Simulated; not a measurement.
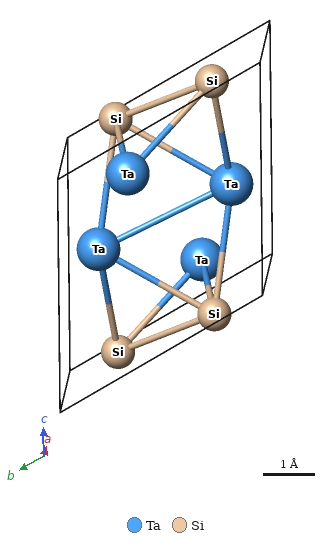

The structure as given in the input (ball-and-stick view of the cell of the calculation, seen at an oblique angle).

# Run report: Ta2Si, single-point calculation

- system: Ta2Si (I4/mcm, 6 atoms in the cell)
- method: DFT PBEsol, scalar-relativistic, plane waves, PAW; levels and slopes on a dense k mesh at the converged density, no spin polarisation

The structure derives from a Materials Project entry.

The input:
```yaml
crystal:
  lattice:
    - [-3.08776294, 3.08776294, 2.52364122]
    - [3.08776294, -3.08776294, 2.52364122]
    - [3.08776294, 3.08776294, -2.52364122]
  atoms:
    - { symbol: Ta, position: [0.66359321, 0.83640679, 0.5] }
    - { symbol: Ta, position: [0.83640679, 0.33640679, 0.17281358] }
    - { symbol: Ta, position: [0.33640679, 0.16359321, 0.5] }
    - { symbol: Ta, position: [0.16359321, 0.66359321, 0.82718642] }
    - { symbol: Si, position: [0.25, 0.25, 0.0] }
    - { symbol: Si, position: [0.75, 0.75, 0.0] }
basis:
  ecutwfc: 420
kpoints:
  mp_grid: { grid: [10, 10, 10] }
hamiltonian:
  xc: pbesol
scf:
  occupations: { method: gaussian, width: 0.05 }
output:
  forces: true
  eigenvalues: true
  eigenstates:
    nscf_kmesh: { grid: [24, 24, 24] }
    top_band: c6
    de_dk: true
    localisation: true
  stress: true
checkpoint:
  write: ck
  compress: false
  write_wavefunctions: false
  write_every: 100000
```

Hardware: 2 threads of Intel Xeon (Granite Rapids), 32 GiB of memory available, shared host.

Run as:
```bash
dft run input.yaml --threads 2 --pin off --max-ram 5120MiB --backend cpu --events-out ev --progress --plain --runs-dir out
```

What the program printed:
```
Engine: dft, x86_64-unknown-linux-gnu
Pseudopotentials: kind: paw
Pseudopotential: Ta, paw, valence charge 13, recommended cutoff 420 eV (normal), Ta.paw
Pseudopotential: Si, paw, valence charge 4, recommended cutoff 420 eV (normal), Si.paw
Functional definition: PBEsol
  exchange = pbesol_x
  correlation = pbesol_c
Crystal: 6 atoms, lattice volume = 96.244 Å³
Basis set: ecut = 420 eV, 1945 PW (Γ), exchange–correlation on 72×72×72 points (8 copies of the dense FFT grid, shifted against one another)
Bands: 36, of which v1, the nominal top of the filled ones, is band 30 counted from 1 (29 counted from 0)
Symmetry: 16 space group operations
Space group: I4/mcm (ITA 140), of the structure as read, at distance tolerance 4.6e-5 Å
k-points: 102 of 1000
Non-local potential: Ta, projectors of the file, l = 0: 3, l = 1: 2, l = 2: 2, l = 3: 1
Non-local potential: Si, projectors of the file, l = 0: 2, l = 1: 2, l = 2: 2
PAW form: soft (Blöchl's): semilocal exchange-correlation on the pseudo side does not see the compensation charge
PAW frozen core: Ta, regenerated for the run's functional, and the local potential with it (the file was generated under x = pbe(κ = 0.804, μ = 0.2195149727645171), c = pbe(β = 0.06672455060314922))
PAW frozen core: Si, regenerated for the run's functional, and the local potential with it (the file was generated under x = pbe(κ = 0.804, μ = 0.2195149727645171), c = pbe(β = 0.06672455060314922))
PAW one-centre angular grid: Ta, 590 points (default); XC on 64 Gauss nodes
PAW one-centre angular grid: Si, 110 points (default); XC on 64 Gauss nodes
Initial density: superposition of atomic densities (neutral atoms: chi_scale 0, normalization atom), corrected by the library's trained network
Initial wavefunctions: pseudopotential atomic-orbital guess
Functional: x = pbesol(κ = 0.804, μ = 0.12345679012345678), c = pbesol(β = 0.046)
SCF iter   1: F=—  HF=-40472.609168 eV  |F-HF|=—  |Δ(HF+E_count)|=         —  Δρ=3.49e-3  dr2=8.23e-3  ethr=1.77e-3  ⟨swp⟩=6.1  Hψ=15849  notcnv=0
preconditioner: auto → Kerker (q_TF=auto, 2.522 Å⁻¹)  [metal: Δε(μ)=0.008 eV  Ē_g=5.434 eV  σ=0.050 eV  W_gap=0.09  n_scr=18 (ndim 8)  ℏωp=20.0 eV  f_vac=0.000  D(μ)=3.22/eV (n_scr^D=16)]
SCF iter   2: F=—  HF=-40472.608178 eV  |F-HF|=—  |Δ(HF+E_count)|=   9.90e-4  Δρ=2.09e-3  dr2=2.83e-3  ethr=1.37e-5  ⟨swp⟩=2.2  Hψ=6252  notcnv=0  defer=2
SCF iter   3: F=—  HF=-40472.607785 eV  |F-HF|=—  |Δ(HF+E_count)|=   3.94e-4  Δρ=2.57e-4  dr2=9.06e-5  ethr=4.72e-6  ⟨swp⟩=2.0  Hψ=4942  notcnv=0  defer=2
SCF iter   4: F=—  HF=-40472.607770 eV  |F-HF|=—  |Δ(HF+E_count)|=   1.46e-5  Δρ=9.80e-5  dr2=1.14e-5  ethr=1.51e-7  ⟨swp⟩=2.0  Hψ=4848  notcnv=0  defer=2
SCF iter   5: F=—  HF=-40472.607768 eV  |F-HF|=—  |Δ(HF+E_count)|=   2.41e-6  Δρ=1.18e-5  dr2=1.67e-7  ethr=1.91e-8  ⟨swp⟩=2.0  Hψ=4971  notcnv=0  defer=2
SCF iter   6: F=—  HF=-40472.607769 eV  |F-HF|=—  |Δ(HF+E_count)|=   1.40e-6  Δρ=2.04e-6  dr2=3.41e-9  ethr=2.78e-10  ⟨swp⟩=2.0  Hψ=4989  notcnv=0  defer=2
SCF iter   7: F=—  HF=-40472.607769 eV  |F-HF|=—  |Δ(HF+E_count)|=  6.11e-10  Δρ=2.52e-7  dr2=5.05e-11  ethr=5.69e-12  ⟨swp⟩=2.7  Hψ=5833  notcnv=0  defer=2
SCF iter   8: F=-40472.607769 eV  HF=-40472.607769 eV  |F-HF|=1.46e-11  |Δ(HF+E_count)|=  7.28e-12  Δρ=4.32e-8  dr2=1.35e-12  ethr=1.00e-12  ⟨swp⟩=10.2  Hψ=17375  notcnv=0
SCF 1 converged in 8 iterations: F = -40472.607769 eV  dr2 = 1.35e-12
  greatest PAW one-centre occupation: 1.000 electrons in one spin orbital (limit 2), on the Ta atom at site 3 (counted from 0), in its partial waves of l = 0
NSCF: frozen V_eff on 1063 k-points
SCF converged after 8 iterations
Free energy (F): -40472.607769 eV
Harris-Foulkes:  -40472.607769 eV  (|F-HF|=1.46e-11)
Internal energy: -40472.603702 eV  (E = F + TS)
E sigma→0 (E₀):  -40472.605735 eV
Entropy (-TS):   -0.004067 eV (-0.678 meV/atom)
Fermi energy:    17.430430 eV
--- Per-component energies (eV) ---
  E_band       = -425.178067
  E_kinetic    = 1552.933152
  E_local      = -2498.058250  (includes V_loc(G=0)·N_el)
  E_nonlocal   = 119.113220
  E_hartree    = 891.438937
  E_xc         = -982.568308
  E_vxc        = -915.700358  (∫ρ·V_xc dr)
  E_paw        = -34088.288884  (= ΣΔE_a)
  E_vpaw       = -466.344291  (= ΣTr[D̂ρ^β])
  E_aug_tail   = 0.000590  (compensation charges beyond the density's cutoff)
  E_ewald      = -5468.091867
  E_core_change = 0.917707  (= ΣΔE_core)
  E_smearing   = -0.004067  (= −TS)
  E_closure    = -0.000000  (closes the sum)
  Σ components = -40472.607769   (vs F -40472.607769, Δ=0.00e0)
--- Forces (eV/Å), atoms counted from 1 ---
  atom   1  Ta     0.03897136    -0.03897136     0.00000000
  atom   2  Ta     0.03897136     0.03897136     0.00000000
  atom   3  Ta    -0.03897136     0.03897136    -0.00000000
  atom   4  Ta    -0.03897136    -0.03897136     0.00000000
  atom   5  Si    -0.00000000     0.00000000     0.00000000
  atom   6  Si    -0.00000000    -0.00000000     0.00000000
  max |Σ_I F_I| component: 1.94e-16 eV/Å
--- Stress (GPa, compression-positive) ---
       -3.475333       0.000000       0.000000
        0.000000      -3.475333       0.000000
        0.000000       0.000000      -2.418749
  P = ⅓ Tr σ = -3.1231 GPa (-31.231 kbar)
--- Band table (eV; the first three rows and the last of 102) ---
  k-point 0: bands = ["-50.3309", "-50.2929", "-50.2509", "-50.2509", "-17.0427", "-17.0427", "-17.0319", "-16.9873", "-16.9873", "-16.9488", "-16.9457", "-16.8376", "-16.7037", "-16.4588", "-16.4476", "-16.4476", "5.3901", "9.9836", "12.4659", "12.6471", "13.1524", "13.1524", "14.9117", "14.9117", "14.9161", "14.9161", "14.9629", "15.4131", "17.5882", "17.6583", "18.3550", "18.7261", "18.7261", "18.9804", "18.9804", "19.0714"]
  k-point 1: bands = ["-50.3295", "-50.2929", "-50.2524", "-50.2509", "-17.0656", "-17.0430", "-17.0100", "-16.9976", "-16.9875", "-16.9385", "-16.9353", "-16.8435", "-16.6901", "-16.4617", "-16.4617", "-16.4482", "5.4736", "10.0389", "12.2063", "12.2475", "13.3810", "13.5446", "14.6928", "14.8209", "14.9073", "14.9108", "15.0395", "15.4359", "17.3693", "17.6975", "18.2511", "18.3537", "18.5895", "19.0945", "19.4289", "19.4579"]
  k-point 2: bands = ["-50.3257", "-50.2926", "-50.2565", "-50.2509", "-17.0787", "-17.0407", "-17.0214", "-16.9973", "-16.9881", "-16.9239", "-16.9022", "-16.8582", "-16.6565", "-16.4990", "-16.4706", "-16.4499", "5.7090", "10.1945", "11.5741", "11.9095", "13.7207", "13.7235", "14.5535", "14.7455", "14.8860", "14.9597", "15.1768", "15.2190", "17.2093", "17.7949", "17.9392", "18.0515", "18.2338", "19.4861", "19.9194", "20.2274"]
  k-point 101: bands = ["-50.2869", "-50.2869", "-50.2771", "-50.2748", "-17.1967", "-17.1549", "-17.0217", "-16.9501", "-16.9501", "-16.8638", "-16.7994", "-16.7270", "-16.5816", "-16.5816", "-16.5368", "-16.5368", "7.4439", "10.2619", "11.0919", "11.0919", "11.6964", "13.7926", "13.7926", "14.1521", "15.1716", "15.9878", "16.3765", "16.4105", "16.4105", "16.4237", "17.1793", "17.6551", "18.1448", "18.1448", "20.1313", "20.8704"]
--- Fermi surface from the table of eigenstates, both spin states counted (twice the sheets' area in a run without spin) ---
  How far the three rows differ hints at the mesh's error and does not bound it.
  reading                E - E_F (eV)   area (Å⁻²)  resistivity times mean free path along x, y, z (Ω·m²), under one mean free path over the surface
  by tetrahedra               -0.0008       15.726  2.1127e-15  2.1127e-15  1.6764e-15
  by the states' slopes       -0.0046       17.674  1.8741e-15  1.8741e-15  1.4988e-15
  on every second point        0.0051       13.392  2.4955e-15  2.4955e-15  1.9505e-15
```

Results in brief:

| quantity | value |
| --- | --- |
| outcome | converged |
| space group (tolerance 0.01 Å) | I4/mcm (140) |
| electrons treated | 60 |
| free energy | −40472.6078 eV |
| Fermi energy | 17.430 eV |
| pressure | −3.12 GPa |
| largest force (length of the vector) | 0.055 eV/Å |
| wall time | 46 s (CPU time 91 s) |
| peak memory | 1.7 GiB |

Remarks:

Spin–orbit coupling is left out, which matters for Ta.
